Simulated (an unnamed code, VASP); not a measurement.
## GaNi: VASP beside the unnamed code

Wanted: the spread between two codes on one cell, functional and k mesh.

Method: plane waves, with VASP 6.6.1 beside it; relaxation of cell and atoms at PBEsol, in the unnamed code.

The database entry behind the starting cell differs from later determinations by our own check (about 0.2 % long), so it need not match the best structure at ambient conditions.

## Step 1: The structure

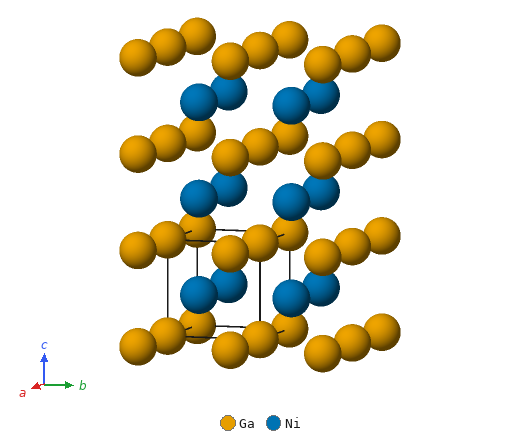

Start, viewed slightly off an axis; gallium orange, nickel blue. 2×2×3 cells are drawn. Some periodic images of atoms are drawn too.

As a file:

```xyz
2
Lattice="2.8860 0.0000 0.0000 0.0000 2.8860 0.0000 0.0000 0.0000 2.8860" Properties=species:S:1:pos:R:3 pbc="T T T"
Ga    0.0000    0.0000    0.0000
Ni    1.4430    1.4430    1.4430
```

## Step 2: VASP: relaxation of cell and atoms, PBEsol

The relaxed volume is the usual yardstick between codes: its relative difference is about their pressure difference at one cell divided by the bulk modulus.

Lines of VASP's logs that name or quote its potential files are left out.

The input, INCAR:

```
SYSTEM = GaNi
PREC = Accurate
ENCUT = 520
EDIFF = 1E-06
NELM = 100
ISMEAR = -1
SIGMA = 0.05
LREAL = .FALSE.
ALGO = Normal
GGA = PS
NBANDS = 19
ISPIN = 2
MAGMOM = 0 1
LASPH = .TRUE.
LMAXMIX = 4
LORBIT = 11
LWAVE = .FALSE.
LCHARG = .FALSE.
KPAR = 2
IBRION = 2
NSW = 60
ISIF = 3
EDIFFG = -0.01
```

The input, POSCAR:

```
GaNi
1.0
    2.8860000000      0.0000000000      0.0000000000
    0.0000000000      2.8860000000      0.0000000000
    0.0000000000      0.0000000000      2.8860000000
Ga Ni
1 1
Direct
    0.0000000000      0.0000000000      0.0000000000
    0.5000000000      0.5000000000      0.5000000000
```

The input, KPOINTS:

```
Automatic mesh
0
Gamma
7 7 7
0 0 0
```

PAW data sets: Ga_d and Ni (PBE family, release 64).

Run with:

```bash
$ mpirun -np 2 vasp_std
```

Numbers of over 12 decimals in the logs are rounded to 6 here.

Output:

```text
[banner, memory and clock lines left out]
running    2 mpi-ranks, on    1 nodes
 distrk:  each k-point on    1 cores,    2 groups
 distr:  one band on    1 cores,    1 groups

 POSCAR found type information on POSCAR GaNi
 POSCAR found :  2 types and       2 ions
|                                                                             |
|               ----> ADVICE to this user running VASP <----                  |
|                                                                             |
|     You enforced a specific xc type in the INCAR file but a different       |
|     [... a line on the potential file left out ...]
|     I HOPE YOU KNOW WHAT YOU ARE DOING!                                     |
|                                                                             |

 LDA part: xc-table for (Slater+PW92), standard interpolation
 POSCAR, INCAR and KPOINTS ok, starting setup
 FFT: planning ... GRIDC
 FFT: planning ... GRID_SOFT
 FFT: planning ... GRID
 WAVECAR not read
 entering main loop
       N       E                     dE             d eps       ncg     rms          rms(c)
DAV:   1     0.992540724392E+02    0.99254E+02   -0.11362E+04  1712   0.221E+03
DAV:   2    -0.510013145686E+01   -0.10435E+03   -0.10007E+03  1545   0.314E+02
DAV:   3    -0.112621950266E+02   -0.61621E+01   -0.60982E+01  1704   0.747E+01
DAV:   4    -0.113404460011E+02   -0.78251E-01   -0.78194E-01  1752   0.848E+00
DAV:   5    -0.113425979945E+02   -0.21520E-02   -0.21518E-02  1860   0.132E+00    0.108E+01
DAV:   6    -0.125500614432E+02   -0.12075E+01   -0.22530E+01  1676   0.611E+01    0.131E+01
DAV:   7    -0.103559728026E+02    0.21941E+01   -0.65375E+00  1690   0.427E+01    0.157E+00
DAV:   8    -0.103536483758E+02    0.23244E-02   -0.24653E-01  2198   0.544E+00    0.104E+00
DAV:   9    -0.103413493074E+02    0.12299E-01   -0.32741E-02  1925   0.228E+00    0.385E-01
DAV:  10    -0.103409859611E+02    0.36335E-03   -0.13037E-03  2260   0.433E-01    0.121E-01
DAV:  11    -0.103408364934E+02    0.14947E-03   -0.29471E-04  2272   0.239E-01    0.409E-02
DAV:  12    -0.103408422940E+02   -0.58006E-05   -0.27831E-05  2218   0.785E-02    0.229E-02
DAV:  13    -0.103408421714E+02    0.12258E-06   -0.67885E-06  1815   0.345E-02
   1 F= -.10340842E+02 E0= -.10337291E+02  d E =-.103408E+02  mag=    -0.0000
 curvature:   0.00 expect dE= 0.000E+00 dE for cont linesearch  0.000E+00
 trial: gam= 0.00000 g(F)=  0.000E+00 g(S)=  0.569E-02 ort = 0.000E+00 (trialstep = 0.100E+01)
 search vector abs. value=  0.569E-02
 bond charge predicted
       N       E                     dE             d eps       ncg     rms          rms(c)
DAV:   1    -0.104907072962E+02   -0.14987E+00   -0.14563E+00  1610   0.202E+01    0.312E+00
DAV:   2    -0.105020506626E+02   -0.11343E-01   -0.16106E+00  1697   0.176E+01    0.303E+00
DAV:   3    -0.103529266825E+02    0.14912E+00   -0.59982E-01  1670   0.117E+01    0.734E-01
DAV:   4    -0.103429537409E+02    0.99729E-02   -0.14102E-02  2121   0.163E+00    0.186E-01
DAV:   5    -0.103418278798E+02    0.11259E-02   -0.15976E-03  2222   0.614E-01    0.497E-02
DAV:   6    -0.103418078519E+02    0.20028E-04   -0.84792E-05  2124   0.120E-01    0.223E-02
DAV:   7    -0.103418048827E+02    0.29692E-05   -0.73088E-06  2065   0.363E-02    0.344E-03
DAV:   8    -0.103418046448E+02    0.23787E-06   -0.65137E-07   994   0.786E-03
   2 F= -.10341805E+02 E0= -.10338279E+02  d E =-.962473E-03  mag=    -0.0000
 trial-energy change:   -0.000962  1 .order   -0.000673   -0.005688    0.004342
 step:   0.6084(harm=  0.5671)  dis= 0.00000  next Energy=   -10.342638 (dE=-0.180E-02)
 bond charge predicted
       N       E                     dE             d eps       ncg     rms          rms(c)
DAV:   1    -0.103653834915E+02   -0.23579E-01   -0.22437E-01  1598   0.816E+00    0.120E+00
DAV:   2    -0.103666747684E+02   -0.12913E-02   -0.23825E-01  1703   0.675E+00    0.118E+00
DAV:   3    -0.103445655166E+02    0.22109E-01   -0.97365E-02  1676   0.442E+00    0.310E-01
DAV:   4    -0.103428734766E+02    0.16920E-02   -0.25253E-03  2120   0.726E-01    0.637E-02
DAV:   5    -0.103427089241E+02    0.16455E-03   -0.20008E-04  2112   0.208E-01    0.119E-02
DAV:   6    -0.103427069427E+02    0.19814E-05   -0.74361E-06  1898   0.358E-02    0.492E-03
DAV:   7    -0.103427075713E+02   -0.62858E-06   -0.40529E-07   939   0.819E-03
   3 F= -.10342708E+02 E0= -.10339173E+02  d E =-.186540E-02  mag=    -0.0000
 curvature:  -0.28 expect dE=-0.225E-05 dE for cont linesearch -0.225E-05
 trial: gam= 0.00000 g(F)=  0.597E-64 g(S)=  0.803E-05 ort =-0.214E-03 (trialstep = 0.922E+00)
 search vector abs. value=  0.803E-05
 reached required accuracy - stopping structural energy minimisation
```

OUTCAR, selected parts (step 2):

```text
ion  position               nearest neighbor table
   1  0.000  0.000  0.000-   2 2.50   2 2.50   2 2.50   2 2.50   2 2.50   2 2.50   2 2.50   2 2.50

  LATTYP: Found a simple cubic cell.
 ALAT       =     2.8860000000

 Subroutine GETGRP returns: Found 48 space group operations
 (whereof 48 operations were pure point group operations)

The static configuration has the point symmetry O_h .

 Found     20 irreducible k-points:

   k-points           NKPTS =     20   k-points in BZ     NKDIM =     20   number of bands    NBANDS=     19

   dimension x,y,z NGX =    24 NGY =   24 NGZ =   24
   dimension x,y,z NGXF=    48 NGYF=   48 NGZF=   48

   ENCUT  =  520.0 eV  38.22 Ry    6.18 a.u.   5.37  5.37  5.37*2*pi/ulx,y,z

   NELECT =      23.0000    total number of electrons

 k-points in reciprocal lattice and weights: Automatic mesh
   0.00000000  0.00000000  0.00000000       0.003
   0.14285714  0.00000000  0.00000000       0.017
   0.28571429  0.00000000  0.00000000       0.017
   0.42857143  0.00000000  0.00000000       0.017
   0.14285714  0.14285714  0.00000000       0.035
   0.28571429  0.14285714  0.00000000       0.070
   0.42857143  0.14285714  0.00000000       0.070
   0.28571429  0.28571429  0.00000000       0.035
   0.42857143  0.28571429  0.00000000       0.070
[...]
0.42857143  0.42857143  0.28571429       0.070
   0.42857143  0.42857143  0.42857143       0.023

 average (electrostatic) potential at core
       1 -60.8115       2 -81.7077

 E-fermi :   9.6657

 spin component 1
 k-point     1 :       0.0000    0.0000    0.0000
  band No.  band energies     occupation
    ...
      7       6.5290      1.00000
      8       6.5290      1.00000
      9       8.0517      1.00000
     10       8.0517      1.00000
     11       8.0517      1.00000
     12      14.4350      0.00000
     13      14.4350      0.00000
     14      14.4350      0.00000
     15      20.1481      0.00000
     16      20.1481      0.00000
    ...

 k-point     2 :       0.1429    0.0000    0.0000
  band No.  band energies     occupation
    ...
      7       6.4449      1.00000
      8       6.5636      1.00000
      9       7.8564      1.00000
     10       7.8564      1.00000
     11       8.0522      1.00000
     12      12.0662      0.00000
     13      15.0602      0.00000
     14      15.0602      0.00000
     15      20.2657      0.00000
     16      20.9317      0.00000
    ...

 k-point     3 :       0.2857    0.0000    0.0000
  band No.  band energies     occupation
    ...
      8       6.6434      1.00000
      9       7.4819      1.00000
     10       7.4819      1.00000
     11       8.0533      1.00000
     12       9.5217      0.94689
     13      16.7174      0.00000
     14      16.7174      0.00000
     15      20.6127      0.00000
     16      21.5122      0.00000
     17      26.0170      0.00000
    ...

 k-point     4 :       0.4286    0.0000    0.0000
  band No.  band energies     occupation
    ...
      8       6.7095      1.00000
      9       7.2260      1.00000
     10       7.2260      1.00000
     11       8.0541      1.00000
     12       8.8829      1.00000
     13      19.0008      0.00000
     14      19.0008      0.00000
     15      21.0560      0.00000
     16      22.5313      0.00000
     17      22.5999      0.00000
    ...

 k-point     5 :       0.1429    0.1429    0.0000
  band No.  band energies     occupation
    ...
      7       6.4885      1.00000
      8       6.5286      1.00000
      9       7.6262      1.00000
     10       7.7919      1.00000
     11       7.9704      1.00000
     12      12.3564      0.00000
     13      12.8144      0.00000
     14      15.6276      0.00000
     15      20.6997      0.00000
     16      23.4785      0.00000
    ...

 k-point     6 :       0.2857    0.1429    0.0000
  band No.  band energies     occupation
    ...
      7       5.7078      1.00000
      8       6.6472      1.00000
      9       7.3155      1.00000
     10       7.5191      1.00000
     11       7.9551      1.00000
     12       9.7967      0.06791
     13      13.9701      0.00000
     14      17.1633      0.00000
     15      21.0515      0.00000
     16      22.2957      0.00000
    ...

  Total        0.0105311      0.0105311      0.0105311     -0.0000000     -0.0000000      0.0000000
  in kB        0.7106673      0.7106673      0.7106673     -0.0000000     -0.0000000      0.0000000
  external PRESSURE =       0.7106673 kB  Pullay stress =       0.0000000 kB

  energy-cutoff  :      520.00
  volume of cell :       23.74
      direct lattice vectors                 reciprocal lattice vectors
     2.874126625 -0.000000000  0.000000000     0.347931783  0.000000000  0.000000000
    -0.000000000  2.874126625  0.000000000     0.000000000  0.347931783  0.000000000
    -0.000000000 -0.000000000  2.874126625    -0.000000000 -0.000000000  0.347931783

 POSITION                                       TOTAL-FORCE (eV/Angst)
 -----------------------------------------------------------------------------------
      0.00000      0.00000      0.00000         0.000000      0.000000      0.000000
      1.43706      1.43706      1.43706        -0.000000     -0.000000      0.000000
 -----------------------------------------------------------------------------------
    total drift:                                0.000000      0.000000     -0.000000

  FREE ENERGIE OF THE ION-ELECTRON SYSTEM (eV)
  ---------------------------------------------------
  free  energy   TOTEN  =       -10.3427075713 eV

  energy  without entropy=      -10.3356382245  energy(sigma->0) =      -10.33917290

 reached required accuracy - stopping structural energy minimisation

 total charge
# of ion       s       p       d       tot
------------------------------------------
    1        0.842   0.882  10.045  11.768
    2        0.441   0.489   8.509   9.439
--------------------------------------------------
tot          1.283   1.370  18.553  21.207

 magnetization (x)
# of ion       s       p       d       tot
------------------------------------------
    1        0.000   0.000   0.000   0.000
    2       -0.000  -0.000  -0.000  -0.000
--------------------------------------------------
tot          0.000  -0.000  -0.000  -0.000

[... 4 further parts left out ...]
```

CONTCAR:

```
GaNi
   1.00000000000000
     2.8741266254547124   -0.0000000000000000    0.0000000000000000
    -0.0000000000000000    2.8741266254547124    0.0000000000000000
    -0.0000000000000000   -0.0000000000000000    2.8741266254547124
  Ga              Ni
     1     1
Direct
     0.0000000000000000    0.0000000000000000    0.0000000000000000
     0.5000000000000000    0.5000000000000000    0.5000000000000000
```

[end of part 1 of 2]

[Lines on the potential files, build, host, timing and source positions are cut from VASP's logs without a mark.]

[Logs are printed without paths, hosts, clocks, repeated set-up lines and the standing remarks that a program may print on its own settings, such as how far it seeks lower states.]

[Hosts, paths, dates, database ids (printed as entryN), source tags and the programs' standing remarks are cut or masked in the printed files.]
